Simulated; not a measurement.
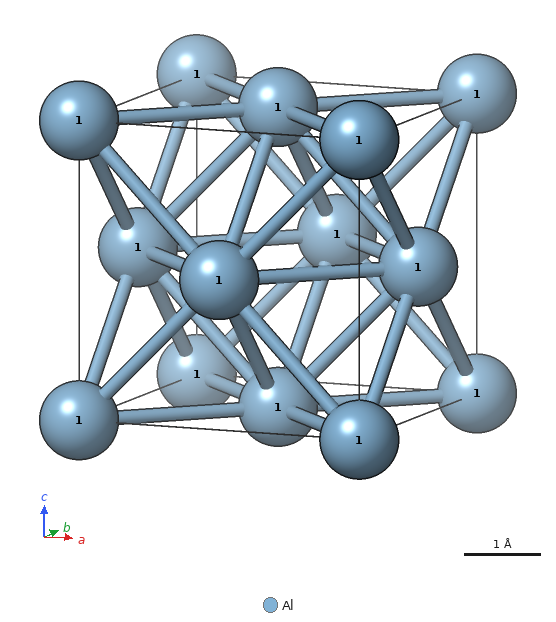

The input geometry (ball-and-stick view of the cell 4 times as large as that of the calculation, set on its symmetry axes, seen slightly off an axis; atoms are numbered from 1 in the order of the input).

## Run report: Al, geometry relaxation

System: Al (Fm-3m, 1 atom in the cell).
Method: DFT PBEsol, scalar-relativistic, plane waves, PAW, no spin polarisation.

The structure derives from an entry of the Crystallography Open Database. Figures and captions count atoms from 1; the log counts them from 0 in places.

**Input file**
```yaml
crystal:
  lattice:
    - [0.0, 2.02398, 2.02398]
    - [2.02398, 0.0, 2.02398]
    - [2.02398, 2.02398, 0.0]
  atoms:
    - { symbol: Al, position: [0.0, 0.0, 0.0] }
basis:
  ecutwfc: 420
kpoints:
  mp_grid: { grid: [18, 18, 18] }
hamiltonian:
  xc: pbesol
scf:
  occupations: { method: gaussian, width: 0.1 }
output:
  forces: true
  stress: true
  eigenvalues: true
relax:
  adjacent_minimum: "off"
  f_tol: 0.005
  max_steps: 80
  cell: { stress_tol: 0.05 }
```

Hardware: 1 thread of Intel Xeon (Sapphire Rapids), 64 GiB of memory available, shared host.

Command:
```bash
dft run input.yaml --threads 1 --pin off --max-ram 3072MiB --backend cpu --events-out ev --progress --plain --runs-dir out
```

**Output**
```
Engine: dft, x86_64-unknown-linux-gnu
Pseudopotentials: kind: paw
Pseudopotential: Al, paw, valence charge 3, recommended cutoff 420 eV (normal), Al.paw
Functional definition: PBEsol
  exchange = pbesol_x
  correlation = pbesol_c
Crystal: 1 atoms, lattice volume = 16.582 Å³
Basis set: ecut = 420 eV, 331 PW (Γ), exchange–correlation on 40×40×40 points (8 copies of the dense FFT grid, shifted against one another)
Bands: 6, of which v1, the nominal top of the filled ones, is band 2 counted from 1 (1 counted from 0)
Symmetry: 48 space group operations
Space group: Fm-3m (ITA 225), of the structure as read, at distance tolerance 2.6e-5 Å
k-points: 195 of 5832
Non-local potential: Al, projectors of the file, l = 0: 2, l = 1: 2, l = 2: 1
PAW form: soft (Blöchl's): semilocal exchange-correlation on the pseudo side does not see the compensation charge
PAW frozen core: Al, regenerated for the run's functional, and the local potential with it (the file was generated under x = pbe(κ = 0.804, μ = 0.2195149727645171), c = pbe(β = 0.06672455060314922))
PAW one-centre angular grid: Al, 110 points (default); XC on 64 Gauss nodes
Initial density: superposition of atomic densities (neutral atoms: chi_scale 0, normalization atom), corrected by the library's trained network
Initial wavefunctions: pseudopotential atomic-orbital guess
Functional: x = pbesol(κ = 0.804, μ = 0.12345679012345678), c = pbesol(β = 0.046)
SCF iter   1: F=—  HF=-524.544400 eV  |F-HF|=—  |Δ(HF+E_count)|=         —  Δρ=6.50e-4  dr2=2.67e-5  ethr=1.77e-3  ⟨swp⟩=4.7  Hψ=10042  notcnv=0
preconditioner: auto → none  [metal: Δε(μ)=0.019 eV  Ē_g=13.125 eV  σ=0.100 eV  W_gap=0.10  n_scr=0 (ndim 8)  ℏωp=15.8 eV  f_vac=0.000  D(μ)=0.57/eV (n_scr^D=0)]
SCF iter   2: F=—  HF=-524.544427 eV  |F-HF|=—  |Δ(HF+E_count)|=   2.67e-5  Δρ=3.30e-4  dr2=6.83e-6  ethr=8.91e-7  ⟨swp⟩=2.0  Hψ=2955  notcnv=0
iter 3 did not close the SCF: its close was put off for the readings that it lacked (scf_convergence_deferred on its scf_iter line)
SCF iter   3: F=-524.544433 eV  HF=-524.544433 eV  |F-HF|=2.02e-8  |Δ(HF+E_count)|=   5.79e-6  Δρ=1.71e-5  dr2=5.42e-8  ethr=2.28e-7  ⟨swp⟩=1.0  Hψ=1077  notcnv=0
iter 4 did not close the SCF: its close was put off for the readings that it lacked (scf_convergence_deferred on its scf_iter line)
SCF iter   4: F=-524.544433 eV  HF=-524.544433 eV  |F-HF|=2.78e-9  |Δ(HF+E_count)|=   1.55e-8  Δρ=6.59e-6  dr2=7.85e-9  ethr=1.81e-9  ⟨swp⟩=1.1  Hψ=1107  notcnv=0
iter 5 did not close the SCF: its close was put off for the readings that it lacked (scf_convergence_deferred on its scf_iter line)
SCF iter   5: F=-524.544433 eV  HF=-524.544433 eV  |F-HF|=1.07e-11  |Δ(HF+E_count)|=   2.53e-9  Δρ=4.06e-7  dr2=2.90e-11  ethr=2.62e-10  ⟨swp⟩=1.0  Hψ=1078  notcnv=0
SCF iter   6: F=-524.544433 eV  HF=-524.544433 eV  |F-HF|=1.59e-12  |Δ(HF+E_count)|=  1.00e-11  Δρ=1.53e-7  dr2=4.09e-12  ethr=1.00e-12  ⟨swp⟩=2.1  Hψ=4098  notcnv=0
SCF 1 converged in 6 iterations: F = -524.544433 eV  dr2 = 4.09e-12
  greatest PAW one-centre occupation: 0.449 electrons in one spin orbital (limit 2), on the Al atom at site 0 (counted from 0), in its partial waves of l = 0
relax step   1: F+E_penalty+E_count = -524.54443259 eV  Δ(F+E_penalty+E_count) = +0.000e0 eV  max|allowed force component| = 0.000e0 eV/Å  Δτ_max = 0.0000 Å  P = -1.867 GPa  Ω = 16.582 Å³  (6 SCF iters, dr2 threshold 1.00e-7 eV, accepted)
Crystal: 1 atoms, lattice volume = 16.130 Å³
Initial density: handed on by an earlier stage of this run
Initial wavefunctions: those handed on with the density
iter 1 solved again at ethr=2.82e-6 eV; its pass at ethr=3.10e-3 eV (dr2=8.46e-5 eV) is discarded
SCF iter   1: F=—  HF=-524.547029 eV  |F-HF|=—  |Δ(HF+E_count)|=         —  Δρ=7.62e-4  dr2=9.26e-5  ethr=2.82e-6  ⟨swp⟩=2.3  Hψ=11693  notcnv=0
preconditioner: auto → none  [metal: Δε(μ)=0.023 eV  Ē_g=13.375 eV  σ=0.100 eV  W_gap=0.13  n_scr=0 (ndim 8)  ℏωp=16.0 eV  f_vac=0.000  D(μ)=0.60/eV (n_scr^D=0)]
SCF iter   2: F=—  HF=-524.546956 eV  |F-HF|=—  |Δ(HF+E_count)|=   7.22e-5  Δρ=3.66e-4  dr2=2.12e-5  ethr=2.82e-6  ⟨swp⟩=1.0  Hψ=1170  notcnv=0
SCF iter   3: F=-524.546930 eV  HF=-524.546930 eV  |F-HF|=1.40e-9  |Δ(HF+E_count)|=   2.69e-5  Δρ=5.07e-6  dr2=2.73e-9  ethr=3.33e-9  ⟨swp⟩=3.9  Hψ=6156  notcnv=0
SCF 2 converged in 3 iterations: F = -524.546930 eV  dr2 = 2.73e-9
relax step   2: F+E_penalty+E_count = -524.54692962 eV  Δ(F+E_penalty+E_count) = -2.497e-3 eV  max|allowed force component| = 0.000e0 eV/Å  Δτ_max = 0.0000 Å  P = +0.279 GPa  Ω = 16.130 Å³  energy of the carried Pulay correction = +1.815e-4 eV  (3 SCF iters, dr2 threshold 1.00e-7 eV, accepted)
Crystal: 1 atoms, lattice volume = 16.187 Å³
iter 1 solved again at ethr=5.22e-8 eV; its pass at ethr=3.10e-3 eV (dr2=1.57e-6 eV) is discarded
SCF iter   1: F=—  HF=-524.546941 eV  |F-HF|=—  |Δ(HF+E_count)|=         —  Δρ=1.03e-4  dr2=1.71e-6  ethr=5.22e-8  ⟨swp⟩=2.5  Hψ=11013  notcnv=0
preconditioner: auto → none  [metal: Δε(μ)=0.023 eV  Ē_g=13.344 eV  σ=0.100 eV  W_gap=0.13  n_scr=0 (ndim 8)  ℏωp=16.0 eV  f_vac=0.000  D(μ)=0.60/eV (n_scr^D=0)]
SCF iter   2: F=—  HF=-524.546955 eV  |F-HF|=—  |Δ(HF+E_count)|=   1.34e-5  Δρ=4.90e-5  dr2=3.87e-7  ethr=5.22e-8  ⟨swp⟩=1.0  Hψ=1170  notcnv=0
SCF iter   3: F=-524.546954 eV  HF=-524.546954 eV  |F-HF|=2.81e-11  |Δ(HF+E_count)|=   4.64e-7  Δρ=6.25e-7  dr2=3.12e-11  ethr=3.33e-9  ⟨swp⟩=4.1  Hψ=5628  notcnv=0
SCF 3 converged in 3 iterations: F = -524.546954 eV  dr2 = 3.12e-11
relax step   3: F+E_penalty+E_count = -524.54695420 eV  Δ(F+E_penalty+E_count) = -2.458e-5 eV  max|allowed force component| = 0.000e0 eV/Å  Δτ_max = 0.0000 Å  P = -0.011 GPa  Ω = 16.187 Å³  energy of the carried Pulay correction = +1.581e-4 eV  (3 SCF iters, dr2 threshold 1.00e-7 eV, accepted)
Initial wavefunctions: pseudopotential atomic-orbital guess (no wavefunctions were taken with the density)
iter 1 solved again at ethr=2.79e-9 eV; its pass at ethr=3.10e-3 eV (dr2=8.38e-8 eV) is discarded
SCF iter   1: F=—  HF=-524.546796 eV  |F-HF|=—  |Δ(HF+E_count)|=         —  Δρ=1.80e-5  dr2=4.83e-9  ethr=2.79e-9  ⟨swp⟩=3.3  Hψ=13722  notcnv=0
SCF iter   2: F=—  HF=-524.546811 eV  |F-HF|=—  |Δ(HF+E_count)|=   1.49e-5  Δρ=9.01e-6  dr2=1.20e-9  ethr=1.61e-10  ⟨swp⟩=2.0  Hψ=1460  notcnv=0
SCF iter   3: F=-524.546811 eV  HF=-524.546811 eV  |F-HF|=2.39e-12  |Δ(HF+E_count)|=   3.53e-9  Δρ=2.47e-7  dr2=6.84e-12  ethr=1.00e-12  ⟨swp⟩=3.5  Hψ=4634  notcnv=0
SCF 4 converged in 3 iterations: F = -524.546811 eV  dr2 = 6.84e-12
relax step   4: F+E_penalty+E_count = -524.54681062 eV  Δ(F+E_penalty+E_count) = +1.436e-4 eV  max|allowed force component| = 0.000e0 eV/Å  Δτ_max = 0.0000 Å  P = -0.027 GPa  Ω = 16.187 Å³  stress off target by 2.67e-2 GPa  SCF on the basis re-selected at this cell (its energy is not comparable with the rows above)  (3 SCF iters)
```

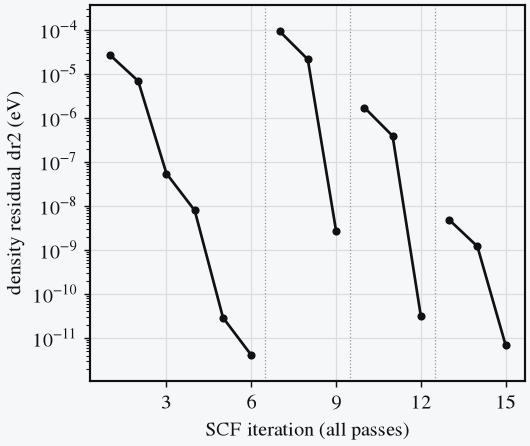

Convergence of the self-consistent field: density residual dr2 against the SCF iteration. The dotted lines part the SCF passes of the relaxation: geometry steps, rejected trials and re-solves on a re-selected basis. The passes take 6, 3, 3 and 3 iterations.

```
basis re-selected at this cell: Δ(F+E_penalty+E_count) = +1.436e-4 eV, ΔP = -0.016 GPa vs the last step (what re-selecting the basis moved, of the pressure what is left beyond the Pulay correction that the steps carried, after the strain that the cell walked since its last selection, with what the two solves' SCF thresholds leave and, on support functions, any second-order correction that the steps lacked; it is no measure of the basis error at this ecutwfc). This SCF's stress stands 2.67e-2 GPa from its target on what of the cell is left free (relax.cell.stress_tol is 5.00e-2 GPa) and its largest allowed force component is 0.00e0 eV/Å (relax.f_tol is 5.00e-3 eV/Å): within both
SCF converged after 3 iterations
Free energy (F): -524.546811 eV
Harris-Foulkes:  -524.546811 eV  (|F-HF|=2.39e-12)
Internal energy: -524.543825 eV  (E = F + TS)
E sigma→0 (E₀):  -524.545318 eV
Entropy (-TS):   -0.002986 eV (-2.986 meV/atom)
Fermi energy:    8.074160 eV
--- Per-component energies (eV) ---
  E_band       = 10.839050
  E_kinetic    = 23.120994
  E_local      = 10.059616  (includes V_loc(G=0)·N_el)
  E_nonlocal   = 10.393925
  E_hartree    = 0.107121
  E_xc         = -39.522005
  E_vxc        = -29.311107  (∫ρ·V_xc dr)
  E_paw        = -454.737407  (= ΣΔE_a)
  E_vpaw       = -3.638617  (= ΣTr[D̂ρ^β])
  E_aug_tail   = -0.000003  (compensation charges beyond the density's cutoff)
  E_ewald      = -73.985205
  E_core_change = 0.019139  (= ΣΔE_core)
  E_smearing   = -0.002986  (= −TS)
  E_closure    = 0.000000  (closes the sum)
  Σ components = -524.546811   (vs F -524.546811, Δ=0.00e0)
--- Forces (eV/Å), atoms counted from 1 ---
  atom   1  Al    -0.00000000    -0.00000000    -0.00000000
  max |Σ_I F_I| component: 6.68e-33 eV/Å
--- Stress (GPa, compression-positive) ---
       -0.026693       0.000000       0.000000
        0.000000      -0.026693       0.000000
        0.000000       0.000000      -0.026693
  P = ⅓ Tr σ = -0.0267 GPa (-0.267 kbar)
--- Band table (eV; the first three rows and the last of 195) ---
  k-point 0: bands = ["-3.1701", "20.7015", "20.7015", "20.7015", "22.4108", "22.4108"]
  k-point 1: bands = ["-3.0852", "19.2381", "20.4238", "20.4238", "22.8197", "22.8197"]
  k-point 2: bands = ["-2.8308", "17.0210", "19.9408", "19.9408", "23.0067", "23.6677"]
  k-point 194: bands = ["6.7779", "7.7101", "8.0451", "9.5035", "22.6476", "24.0811"]
--- Relaxed structure (3 steps of the walk, 3 accepted, 1 SCFs on fresh bases) ---
  F+E_penalty+E_count = -524.54681062 eV   max|allowed force component| = 0.000e0 eV/Å   (the final SCF, on the basis selected at the relaxed cell)
  cell:  # Å, volume = 16.1874 Å³
    - [-1.6559959106910666e-33, 2.00777809077055, 2.00777809077055]
    - [2.00777809077055, -3.8215290246716928e-34, 2.00777809077055]
    - [2.00777809077055, 2.00777809077055, 1.528611609868677e-34]
  atoms:
    - { symbol: Al, position: [0.0, 0.0, 0.0] }
```

**Trajectory as extended XYZ (Å, eV, eV/Å), 4 frames, from step=1 to step=4**
```
1
Lattice="0.0000 2.0240 2.0240 2.0240 0.0000 2.0240 2.0240 2.0240 0.0000" Properties=species:S:1:pos:R:3:forces:R:3 step=1 energy=-524.54443 pressure_GPa=-1.87
Al    0.0000    0.0000    0.0000    0.0000   0.0000   0.0000
1
Lattice="0.0000 2.0054 2.0054 2.0054 0.0000 2.0054 2.0054 2.0054 0.0000" Properties=species:S:1:pos:R:3:forces:R:3 step=2 energy=-524.54693 pressure_GPa=0.28
Al    0.0000    0.0000    0.0000    0.0000   0.0000   0.0000
1
Lattice="0.0000 2.0078 2.0078 2.0078 0.0000 2.0078 2.0078 2.0078 0.0000" Properties=species:S:1:pos:R:3:forces:R:3 step=3 energy=-524.54695 pressure_GPa=-0.01
Al    0.0000    0.0000    0.0000    0.0000   0.0000   0.0000
1
Lattice="0.0000 2.0078 2.0078 2.0078 0.0000 2.0078 2.0078 2.0078 0.0000" Properties=species:S:1:pos:R:3:forces:R:3 step=4 energy=-524.54681 pressure_GPa=-0.03
Al    0.0000    0.0000    0.0000    0.0000   0.0000   0.0000
```

**Key numbers**

```tsv
quantity	value
outcome	converged
space group (tolerance 0.01 Å)	Fm-3m (225)
electrons treated	3
free energy	−524.5468 eV
Fermi energy	8.074 eV
gap on the k-point mesh	none (metallic)
pressure	−0.03 GPa
final volume	16.19 Å³
largest force (length of the vector) at the end	under 0.001 eV/Å
final cell	a = 2.839 Å, b = 2.839 Å, c = 2.839 Å, α = 60.00°, β = 60.00°, γ = 60.00°
wall time	3.6 s
peak memory	0.34 GiB
```
